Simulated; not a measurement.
# BaO: what the fields show

Input file:

```
crystal:
  lattice:
    - [3.8763, 0.0, 0.0]
    - [-1.93815, 3.3569742727, 0.0]
    - [0.0, 0.0, 6.9976]
  atoms:
    - { symbol: Ba, position: [0.3333333333, 0.6666666667, 0.25] }
    - { symbol: Ba, position: [0.6666666667, 0.3333333333, 0.75] }
    - { symbol: O, position: [0.0, 0.0, 0.5] }
    - { symbol: O, position: [0.0, 0.0, 0.0] }
basis:
  ecutwfc: 520.0
kpoints:
  mp_grid: { grid: [9, 9, 4] }
hamiltonian:
  xc: pbe
scf:
  occupations: { method: gaussian, width: 0.05 }
output:
  forces: true
  stress: true
  eigenvalues: true
  write_density: true
  write_potential: true
  elf: true
  volumetric_format: npy
```

Command:

```sh
dft run input.yaml --threads 1 --pin off --max-ram 2048MiB --backend cpu --events-out ev --progress --plain --runs-dir out
```

Below, planes, directions and counts refer to the conventional cell (a = 3.88 Å, b = 3.88 Å, c = 7.00 Å, α = 90.00°, β = 90.00°, γ = 120.00°).

Space group P6₃/mmc; a structure from a database of computed crystals, not necessarily the ambient phase; computed pressure about −5 GPa in this cell.

Method: DFT PBE, scalar-relativistic, plane waves, PAW.

In a PAW calculation such maps are meaningful between the atoms, not at the nuclei.

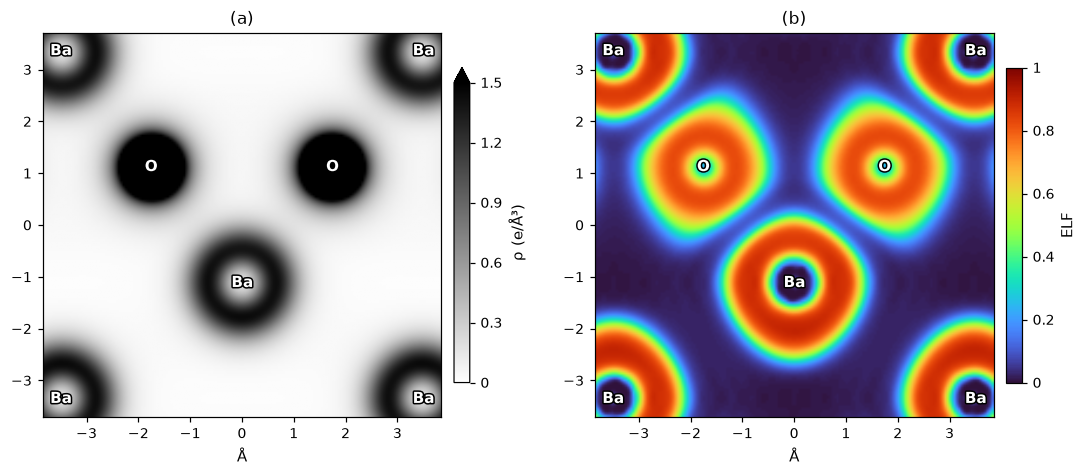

Figure 1. (a) valence charge density (pseudo); (b) electron localisation function on the (110) plane of the conventional cell.

Describe what can be read from this map.

Answer. The section cuts through Ba and O sites.
Ba–O (2.84 Å): ρ at the midpoint is about 0.2 e/Å³; the ELF is about 0.15 at the midpoint (a closed-shell, largely ionic contact).
Between the atoms the lowest density in this plane is 0.02 e/Å³.
The features right at Ba lie inside the PAW spheres, where the map follows smoothed inner orbitals and isn't to be read closely.

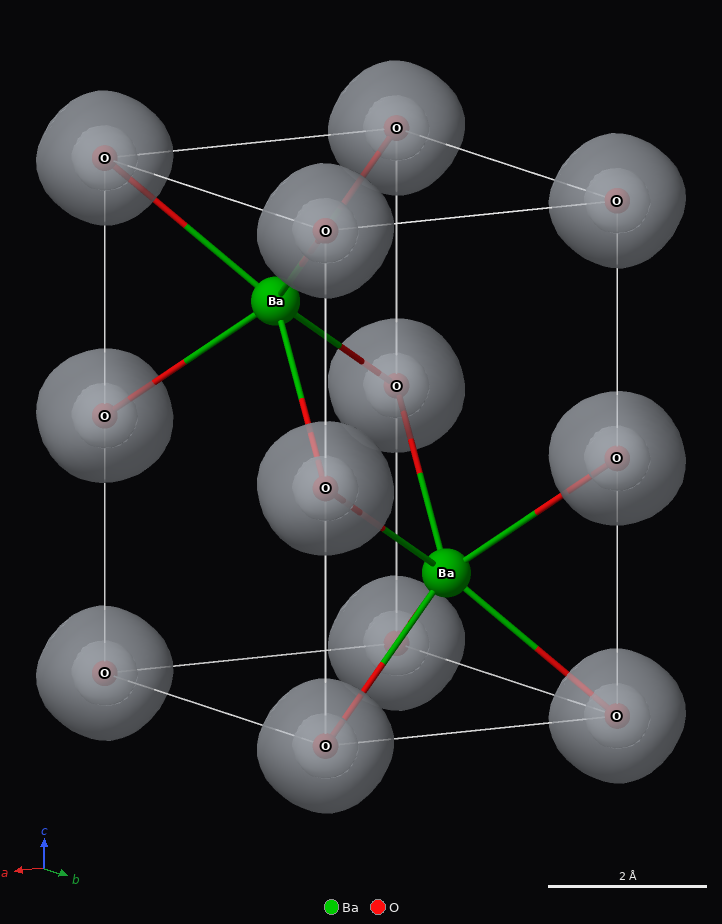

Figure 2. Isosurface of the ELF at 0.75 (grey), seen at an oblique angle. Core shells and regions of very low density are left out. Sticks mark near contacts.

Where are the electrons localised?

Answer. The surface consists of two regions wrapped around O (the valence shell of each), counted in one cell of 4 atoms. Any copies at cell faces, edges or corners count once.

Does the calculation make it a metal, or give it a gap?

Answer. It is gapped, with a Kohn–Sham gap of 2.5 eV on the k-point mesh (the band edges may lie off the mesh, which would make the gap smaller).

A run of the PBE single point behind this (4 atoms in its input) needed 8.4 s (wall time) on one thread of Arm Neoverse V1, with a peak memory of 0.37 GiB. The host was shared, and the program was a development build.
